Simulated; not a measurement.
# How ZnSnO3 absorbs and reflects light, part 2 of 2

Wanted: where ZnSnO3 starts to absorb, how strongly, and its refractive index.

DFT, PBE, plane-wave PAW, default files, scalar-relativistic, independent-particle optical response without local fields.

So far. Step 2 (Ground state and bands): There is a gap, 1.07 eV on the path, so no carriers' term is needed. The cell is left with a pressure of -0.8 GPa and forces up to 0.03 eV/Å, as it stands unrelaxed at this level.

## (3) Spectrum

With the density converged, the vertical transitions are summed over the zone.

This step: DFT, PBE, plane-wave PAW, default files, scalar-relativistic, independent-particle optical response without local fields.

input.yaml

```yaml
crystal:
  lattice:
    - [2.6754450381, 1.5446689129, 4.7414820938]
    - [-2.6754450381, 1.5446689129, 4.7414820938]
    - [0.0, -3.0893378259, 4.7414820938]
  atoms:
    - { symbol: Sn, position: [0.501844, 0.501844, 0.501844] }
    - { symbol: Sn, position: [0.001844, 0.001844, 0.001844] }
    - { symbol: Zn, position: [0.784072, 0.784072, 0.784072] }
    - { symbol: Zn, position: [0.284072, 0.284072, 0.284072] }
    - { symbol: O, position: [0.392769, 0.107106, 0.712808] }
    - { symbol: O, position: [0.712808, 0.392769, 0.107106] }
    - { symbol: O, position: [0.107106, 0.712808, 0.392769] }
    - { symbol: O, position: [0.212808, 0.607106, 0.892769] }
    - { symbol: O, position: [0.607106, 0.892769, 0.212808] }
    - { symbol: O, position: [0.892769, 0.212808, 0.607106] }
kpoints:
  mp_grid: { grid: [5, 5, 5] }
scf:
  occupations: { method: fixed }
hamiltonian:
  xc: pbe
  pseudopotentials: { kind: paw }
output:
  optics:
    e_range: [0, 14]
    de: 0.05
    sigma: 0.1
    nscf_kmesh: { grid: [6, 6, 6] }
    bands: { spectra_wanted_up_to: 14 }
```

The run is started by

```sh
$ dft run input.yaml --threads 4 --pin off --max-ram 8192MiB --backend cpu --events-out ev --progress --plain --runs-dir out
```

Numbers of over 12 decimals in the logs are rounded to 6 here.

The program printed:

```text
[...]
Crystal: 10 atoms, lattice volume = 117.570 Å³
Basis set: ecut = 420 eV, 2295 PW (Γ)
Bands: 54, of which v1, the nominal top of the filled ones, is band 44 counted from 1 (43 counted from 0)
Symmetry: 6 space group operations
[...]
k-points: 19 of 125 (time reversal used)
[...]
SCF iter   1: F=—  HF=-22091.227596 eV  |F-HF|=—  |Δ(HF+E_count)|=         —  Δρ=1.53e-3  dr2=1.58e-3  ethr=1.77e-3  ⟨swp⟩=5.0  Hψ=3588  notcnv=0  defer=150
[...]
SCF iter  10: F=-22091.230302 eV  HF=-22091.230302 eV  |F-HF|=0.00e0  |Δ(HF+E_count)|=  1.16e-10  Δρ=6.55e-8  dr2=6.42e-12  ethr=1.00e-12  ⟨swp⟩=9.3  Hψ=4495  notcnv=0
SCF 1 converged in 10 iterations: F = -22091.230302 eV  dr2 = 6.42e-12
[...]
NSCF: frozen V_eff on 32 k-points
[...]
output.optics: what the bands over the 84 summed would add to eps1, eps2 and the energy-loss function is held between a lower and an upper bound (8 Lanczos steps). eps1, eps2 and their loss function (loss_summed_bands) are given on every row as the summed bands alone make them. Along an axis, on a row where the two bounds hold the loss function to about 1 % of the greater of itself and 0.5 % of |1/eps|, its cell (loss_completed) is given, with the completed eps1 and eps2 that it is formed of (a cell that is left empty reads nan in the table and null in the record). The two bounds hold it so along every axis on all 281 rows up to 14.000 eV. [rest of the remark cut]
SCF converged after 10 iterations
Free energy (F): -22091.230302 eV
[...]
Internal energy: -22091.230302 eV  (E = F + TS)
E sigma→0 (E₀):  -22091.230302 eV
Fermi energy:    8.565405 eV
[...]
--- Band table (eV; the first three rows and the last of 19) ---
  k-point 0: bands = [... 40 lower, 8.0645, 8.0645, 8.5654, 8.5654, 9.6349, 14.1171, 14.5336, 15.9155, ... 6 higher]
  k-point 1: bands = [... 40 lower, 8.0415, 8.1594, 8.3884, 8.5026, 10.7316, 14.2996, 14.3627, 15.5209, ... 6 higher]
  k-point 2: bands = [... 40 lower, 7.8973, 7.9775, 8.3181, 8.3837, 12.2109, 13.4372, 14.4351, 15.1652, ... 6 higher]
  k-point 18: bands = [... 40 lower, 7.8992, 8.1653, 8.2257, 8.3049, 12.8426, 13.1768, 15.3581, 15.4019, ... 6 higher]
```

It took 39 s on 4 threads of Intel Xeon 6975P-C (Granite Rapids), shared host; peak memory 1.7 GiB; 2.5 min of CPU time.

This step gave:

```
electronic dielectric constant ε∞, mean over x, y and z (by symmetry where fewer were run)                                                          : 5.188
absorption onset, first axis (α over 10⁴ cm⁻¹, or the direct gap if that lies higher)                                                               : 1.751 eV
main peak of Im epsilon, first axis                                                                                                                 : 7.712 eV
photocurrent from vertical transitions in a film 500 nm thick on a perfect mirror (two passes), AM1.5G, no front reflection, all carriers collected : 25.85 mA/cm²
least direct gap on the mesh                                                                                                                        : 1.070 eV
bands summed                                                                                                                                        : 84
spectra valid up to                                                                                                                                 : 24.41 eV
program's estimate of the k-sum error in Im epsilon                                                                                                 : 0.14 %
electrons in the f-sum                                                                                                                              : 36.29
```

The Im ε has structure finer than the step of the table below, so its rows give means over 0.5 eV, whole bins alone (the curve runs from 0 to 14 eV). Peaks (eV: height): E ∥ x or y 6.70: 4.84, 7.70: 5.60, 11.30: 4.04; E ∥ z 6.25: 4.12, 8.05: 3.74, 10.90: 4.13.

Im ε against photon energy; means over each step:

```
photon energy (eV)  E ∥ x or y   E ∥ z
               0.5           0       0
               1.0      0.0136  5.0e-4
               1.5       0.125   0.292
               2.0       0.854    1.32
               2.5        1.52    1.55
               3.0        1.76    1.60
               3.5        1.90    1.62
               4.0        2.05    1.64
               4.5        2.44    2.17
               5.0        2.84    2.47
               5.5        3.05    2.85
               6.0        2.84    3.77
               6.5        4.08    3.73
               7.0        4.50    3.26
               7.5        4.62    3.54
               8.0        5.13    3.47
               8.5        4.36    3.32
               9.0        3.77    3.21
               9.5        3.68    3.58
              10.0        3.26    3.40
              10.5        2.96    3.61
              11.0        3.57    3.83
              11.5        3.67    3.47
              12.0        3.14    3.62
              12.5        3.05    3.03
              13.0        2.88    2.96
              13.5        2.48    2.72
```

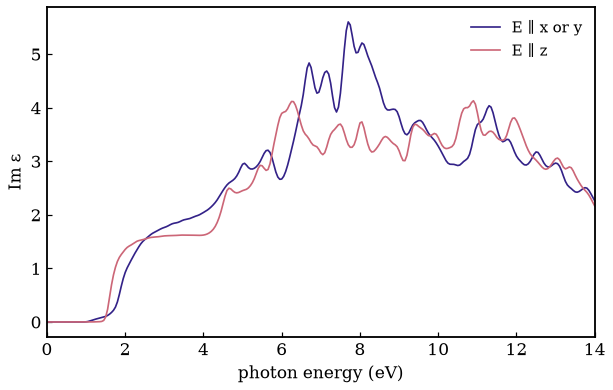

Im ε against photon energy.

Table of Re ε by photon energy:

```csv
photon energy (eV),E ∥ x or y,E ∥ z
0,5.24,5.09
1,5.46,5.32
2,6.31,5.75
3,5.58,5.04
4,5.38,5.03
5,5.14,4.97
6,4.88,4.66
7,4.22,3.36
8,2.70,3.01
9,1.43,2.42
10,1.21,2.02
11,1.81,1.22
12,0.537,0.799
13,0.373,0.628
14,0.197,0.227
```

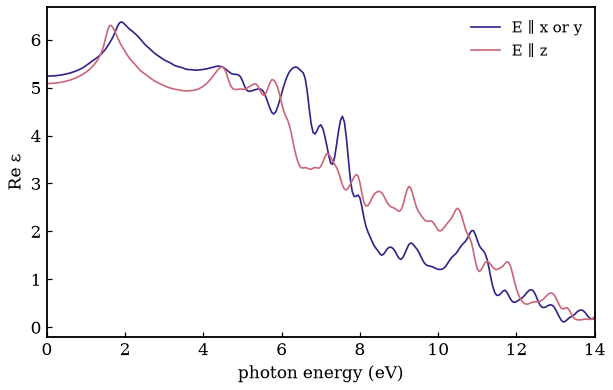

Re ε, plotted against photon energy.

The reflectivity at normal incidence has structure finer than the step of the table below, so its rows give means over 0.5 eV, whole bins alone (the curve runs from 0 to 14 eV). Peaks (eV: height): E ∥ x or y 5.55: 19.1, 6.65: 23.5, 7.70: 25.7, 9.60: 20.6, 11.40: 23.3, 13.15: 22.2, 13.85: 20.0; E ∥ z 6.25: 20.9, 7.45: 18.8, 8.05: 18.9, 9.45: 18.8, 10.95: 22.3, 12.05: 22.9, 13.45: 21.7.

Reflectivity at normal incidence against photon energy; means over each step:

| photon energy (eV) | E ∥ x or y (%) | E ∥ z (%) |
| --- | --- | --- |
| 0.5 | 15.5 | 15.0 |
| 1.0 | 16.1 | 15.7 |
| 1.5 | 17.2 | 17.6 |
| 2.0 | 18.7 | 17.7 |
| 2.5 | 18.4 | 16.7 |
| 3.0 | 17.8 | 16.1 |
| 3.5 | 17.6 | 15.9 |
| 4.0 | 17.8 | 16.2 |
| 4.5 | 18.5 | 17.8 |
| 5.0 | 18.8 | 17.6 |
| 5.5 | 18.8 | 18.6 |
| 6.0 | 18.3 | 20.6 |
| 6.5 | 22.2 | 19.1 |
| 7.0 | 22.2 | 17.3 |
| 7.5 | 22.5 | 18.2 |
| 8.0 | 24.7 | 17.8 |
| 8.5 | 22.9 | 17.1 |
| 9.0 | 20.4 | 16.6 |
| 9.5 | 20.0 | 18.4 |
| 10.0 | 18.7 | 17.7 |
| 10.5 | 16.2 | 18.6 |
| 11.0 | 19.0 | 21.0 |
| 11.5 | 22.2 | 19.7 |
| 12.0 | 20.7 | 22.0 |
| 12.5 | 20.3 | 20.5 |
| 13.0 | 21.2 | 20.0 |
| 13.5 | 19.6 | 21.0 |

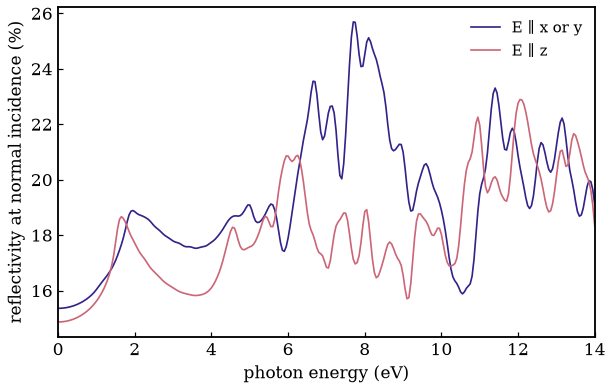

Reflectivity at normal incidence, plotted against photon energy.

Values under 1 per cm are given as 1. Table of absorption coefficient by photon energy:

```
photon energy (eV)  E ∥ x or y (1/cm)  E ∥ z (1/cm)
                 0                  1             1
                 1               73.4          1.10
                 2              37227         56908
                 3              1.1e5         1.1e5
                 4              1.8e5         1.4e5
                 5              3.2e5         2.7e5
                 6              3.6e5         5.1e5
                 7              6.9e5         5.6e5
                 8              1.0e6         7.6e5
                 9              1.1e6         8.1e5
                10              1.1e6         1.0e6
                11              1.2e6         1.3e6
                12              1.4e6         1.5e6
                13              1.5e6         1.5e6
                14              1.4e6         1.4e6
```

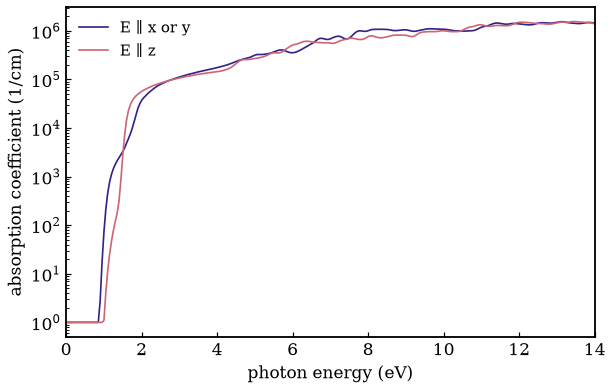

Absorption coefficient against photon energy.

Table of loss function −Im 1/ε at q → 0 by energy loss; read off at these points:

| energy loss (eV) | E ∥ x or y | E ∥ z |
| --- | --- | --- |
| 0.0 | 0 | 0 |
| 1.0 | 1.1e-4 | 1.8e-6 |
| 2.0 | 0.0228 | 0.0389 |
| 3.0 | 0.0516 | 0.0575 |
| 4.0 | 0.0617 | 0.0581 |
| 5.0 | 0.0840 | 0.0800 |
| 6.0 | 0.0862 | 0.105 |
| 7.0 | 0.118 | 0.149 |
| 8.0 | 0.153 | 0.162 |
| 9.0 | 0.229 | 0.199 |
| 10.0 | 0.268 | 0.216 |
| 10.2 | 0.281 | 0.215 |
| 11.0 | 0.219 | 0.233 |
| 12.0 | 0.313 | 0.255 |
| 13.0 | 0.332 | 0.315 |
| 14.0 | 0.439 | 0.457 |

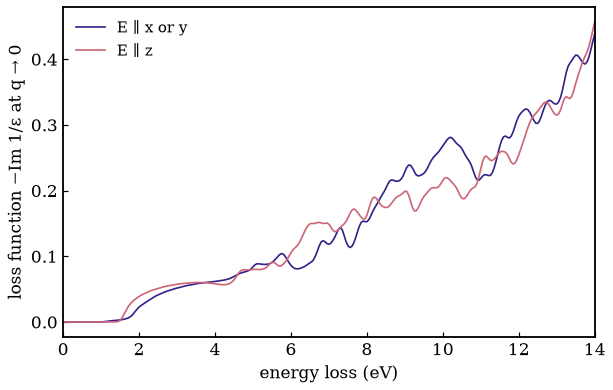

Loss function −Im 1/ε at q → 0 against energy loss.

From ε follow the optical constants at some laser and lamp lines:

```
wavelength (nm)  n xy   k xy  R (%) xy  1/α xy   n z    k z  R (%) z   1/α z
           1064  2.36  0.007      16.3   11 µm  2.33  0.000     16.0  314 µm
            800  2.42  0.025      17.3  2.5 µm  2.49  0.047     18.2  1.3 µm
            450  2.42  0.347      18.0  103 nm  2.29  0.346     16.3  103 nm
            405  2.39  0.374      17.7   86 nm  2.27  0.355     16.0   91 nm
            365  2.36  0.396      17.6   73 nm  2.25  0.360     15.9   81 nm
            308  2.36  0.435      17.8   56 nm  2.28  0.358     16.2   69 nm
            248  2.35  0.626      19.1   32 nm  2.29  0.535     17.6   37 nm
```

Rows near the edge hang on the gap, which this functional as a rule makes too small, and phonon-assisted absorption is left out.

At 1064 nm the birefringence n(z) − n(x) is -0.024: the crystal is uniaxial negative at this level.

The f-sum over the summed bands holds 36.3 of the cell's 88 electrons outside the frozen cores, 32 of which lie in bands more than 12 eV below the Fermi level, whose transitions come at higher energies. Up to 14 eV the strength has a mean oscillator energy of 7.6 eV, and these transitions give 83 % of ε∞ − 1 along x; the rest comes from higher ones.

## (4) Static response with local fields

A static field by perturbation theory: the induced potential is included, and the Born charges come with it.

This step: DFT, PBE, plane-wave PAW, default files, scalar-relativistic, static field response by perturbation theory with local fields.

input.yaml, as its differences from that of step 3:

```diff
@@ -23,8 +23,2 @@
   pseudopotentials: { kind: paw }
-output:
-  optics:
-    e_range: [0, 14]
-    de: 0.05
-    sigma: 0.1
-    nscf_kmesh: { grid: [6, 6, 6] }
-    bands: { spectra_wanted_up_to: 14 }
+dielectric: {}
```

The program printed:

```text
[...]
Crystal: 10 atoms, lattice volume = 117.570 Å³
Basis set: ecut = 420 eV, 2295 PW (Γ), exchange–correlation on 80×80×80 points (8 copies of the dense FFT grid, shifted against one another)
Bands: 54, of which v1, the nominal top of the filled ones, is band 44 counted from 1 (43 counted from 0)
Symmetry: 6 space group operations
k-points: 39 of 125 (irreducible under 2 space group operations, time reversal used)
[...]
SCF iter   1: F=—  HF=-22091.227178 eV  |F-HF|=—  |Δ(HF+E_count)|=         —  Δρ=1.54e-3  dr2=1.59e-3  ethr=1.77e-3  ⟨swp⟩=5.0  Hψ=7324  notcnv=0  defer=308
[...]
SCF iter  10: F=-22091.230186 eV  HF=-22091.230186 eV  |F-HF|=3.64e-12  |Δ(HF+E_count)|=  1.16e-10  Δρ=6.63e-8  dr2=6.99e-12  ethr=1.00e-12  ⟨swp⟩=9.3  Hψ=7417  notcnv=0
SCF 1 converged in 10 iterations: F = -22091.230186 eV  dr2 = 6.99e-12
[...]
DFPT response loops at Γ: preconditioner auto → Resta (q_TF=auto, 2.600 Å⁻¹)  ε∞=7.5 (no band partly filled); β = 1.00, the filter's whole step (`scf.mixing.beta` (0.50) is not read by the response loops at its default; to damp them type it under 1.00, their step now; it binds the ground state too); Broyden in place of MSR1
── the response to a field inside a basis, on 8×8×8 k-points: an SCF that follows is theirs, and a resumed run solves both again ──
Bands: 45, of which v1, the nominal top of the filled ones, is band 44 counted from 1 (43 counted from 0)
k-points: 60 of 512 (time reversal used)
[...]
Eigensolver: Dense (60 Hₖ)
SCF iter   1: F=—  HF=-22090.930750 eV  |F-HF|=—  |Δ(HF+E_count)|=         —  Δρ=7.03e-4  dr2=1.68e-4  ethr=1.00e-1
[...]
SCF iter   6: F=-22090.930871 eV  HF=-22090.930871 eV  |F-HF|=4.21e-9  |Δ(HF+E_count)|=   1.91e-7  Δρ=3.73e-6  dr2=2.23e-8  ethr=2.81e-10
SCF 1 converged in 6 iterations: F = -22090.930871 eV  dr2 = 2.23e-8
[...]
SCF converged after 10 iterations
Free energy (F): -22091.230186 eV
[...]
Internal energy: -22091.230186 eV  (E = F + TS)
E sigma→0 (E₀):  -22091.230186 eV
Fermi energy:    8.565399 eV
[...]
--- Band table (eV; the first three rows and the last of 39) ---
  k-point 0: bands = [... 40 lower, 8.0645, 8.0645, 8.5654, 8.5654, 9.6349, 14.1171, 14.5336, 15.9155, ... 6 higher]
  k-point 1: bands = [... 40 lower, 8.0415, 8.1593, 8.3884, 8.5026, 10.7316, 14.2995, 14.3627, 15.5208, ... 6 higher]
  k-point 2: bands = [... 40 lower, 7.8973, 7.9775, 8.3181, 8.3837, 12.2109, 13.4372, 14.4351, 15.1652, ... 6 higher]
  k-point 38: bands = [... 40 lower, 7.8992, 8.1653, 8.2257, 8.3049, 12.8426, 13.1768, 15.3581, 15.4019, ... 6 higher]
--- Dielectric response (ions clamped): 3 representative field directions + reference, inside a basis on a mesh of 512 k-points (Σ response iterations 18) ---
  ε∞ (high-frequency dielectric tensor):
        5.150261     0.000000    -0.000000
        0.000000     5.150261     0.000000
       -0.000000     0.000000     5.018047
  Born effective charges Z* (e; rows j = field, columns β = displacement):
    site 0:
         4.24122    0.34294    0.00000
        -0.34294    4.24122   -0.00000
        -0.00000   -0.00000    4.29870
    site 1:
         4.24122   -0.34294   -0.00000
         0.34294    4.24122   -0.00000
         0.00000   -0.00000    4.29870
    site 2:
         2.45178   -0.05954   -0.00000
         0.05954    2.45178    0.00000
         0.00000    0.00000    2.21811
    site 3:
         2.45178    0.05954    0.00000
        -0.05954    2.45178    0.00000
        -0.00000    0.00000    2.21811
    site 4:
        -2.05246    0.03327   -0.21320
         0.06616   -2.40954   -0.52958
        -0.33605   -0.55429   -2.17227
    site 5:
        -2.27722   -0.19592    0.56523
        -0.16303   -2.18478    0.08016
         0.64806   -0.01388   -2.17227
    site 6:
        -2.36332    0.11332   -0.35203
         0.14621   -2.09867    0.44943
        -0.31201    0.56818   -2.17227
    site 7:
        -2.36332   -0.11332    0.35203
        -0.14621   -2.09867    0.44943
         0.31201    0.56818   -2.17227
    site 8:
        -2.05246   -0.03327    0.21320
        -0.06616   -2.40954   -0.52958
         0.33605   -0.55429   -2.17227
    site 9:
        -2.27722    0.19592   -0.56523
         0.16303   -2.18478    0.08016
        -0.64806   -0.01388   -2.17227
  Z* charge neutrality: 1.874e-2 e pre-enforcement
  solved inside a basis spanned on kpoints, on 8×8×8 k-points, its susceptibility summed on 10×10×10: ε∞ is read to err by 3.3e-2, Z* by 3.0e-2 e (field_mesh: kpoints solves on kpoints); Z* is corrected for what the basis lacks
```

Elapsed: 44 s, on 4 threads; peak memory 1.4 GiB; 2.7 min of CPU time.

This step gave:

- electronic dielectric constant ε∞, mean over x, y and z (by symmetry where fewer were run): 5.106

ε∞ with local fields:

```
5.15 0.00 0.00
0.00 5.15 0.00
0.00 0.00 5.02
```

Diagonal elements. Born, by row:

| atom | Z*xx (e) | Z*yy (e) | Z*zz (e) |
| --- | --- | --- | --- |
| Sn1 | 4.241 | 4.241 | 4.299 |
| Sn2 | 4.241 | 4.241 | 4.299 |
| Zn3 | 2.452 | 2.452 | 2.218 |
| Zn4 | 2.452 | 2.452 | 2.218 |
| O5 | -2.052 | -2.41 | -2.172 |
| O6 | -2.277 | -2.185 | -2.172 |
| O7 | -2.363 | -2.099 | -2.172 |
| O8 | -2.363 | -2.099 | -2.172 |
| O9 | -2.052 | -2.41 | -2.172 |
| O10 | -2.277 | -2.185 | -2.172 |

The principal values of the ε∞ with local fields are 5.02, 5.15 and 5.15.

## (5) What came out

- gap on the path: 1.07 eV
- least direct gap on the path: 1.07 eV
- electronic dielectric constant ε∞, mean over x, y and z (by symmetry where fewer were run) (independent particles): 5.19
- absorption onset, first axis (α over 10⁴ cm⁻¹, or the direct gap if that lies higher): 1.75 eV
- main peak of Im epsilon, first axis: 7.71 eV
- photocurrent from vertical transitions in a film 500 nm thick on a perfect mirror (two passes), AM1.5G, no front reflection, all carriers collected: 25.9 mA/cm²
- electronic dielectric constant ε∞, mean over x, y and z (by symmetry where fewer were run) (static response with local fields): 5.11

In words: At this level (PBE, independent particles) ZnSnO3 has a mean ε∞ = 5.19 (5.11 with local fields) and n = 2.32 at 1550 nm (E ∥ x); absorption sets in near 1.8 eV, and Im ε peaks at 7.7 eV (E ∥ x). The gap on the path is direct, 1.07 eV. The absorption coefficient passes 10⁴ cm⁻¹ only at 1.75 eV, 0.68 eV above the least direct gap: the lowest transitions are weak or forbidden for this polarisation, or few states take part. Distinct maxima of Im ε, read by a parabola through the highest points, lie at 6.70 eV (4.8), 7.14 eV (4.7), 7.71 eV (5.6) and 11.31 eV (4.0) for E ∥ x or y. The static values by axis are 5.24 (xy), 5.09 (z). The f-sum over the summed bands holds 36.3 of the cell's 88 electrons outside the frozen cores, 32 of which lie in bands more than 12 eV below the Fermi level, whose transitions come at higher energies. Up to 14 eV the strength has a mean oscillator energy of 7.6 eV, and these transitions give 83 % of ε∞ − 1 along x; the rest comes from higher ones. At 1064 nm the birefringence n(z) − n(x) is -0.024: the crystal is uniaxial negative at this level. With local fields and the functional's kernel the static response is 5.11 against 5.19 for independent particles (-2 %). In the base spectrum excitons and phonon-assisted transitions are missing, and so are local fields; PBE gaps are as a rule too small, which pulls the onset down and ε∞ up. In the base run ε includes the program's bounded estimate of what the bands above those summed add. Spin-orbit coupling is left out although heavy atoms are present.

[Logs are printed without paths, hosts, clocks, repeated set-up lines and the standing remarks that a program may print on its own settings, such as how far it seeks lower states.]

[Hosts, paths, dates, database ids (printed as entryN), source tags and the programs' standing remarks are cut or masked in the printed files.]
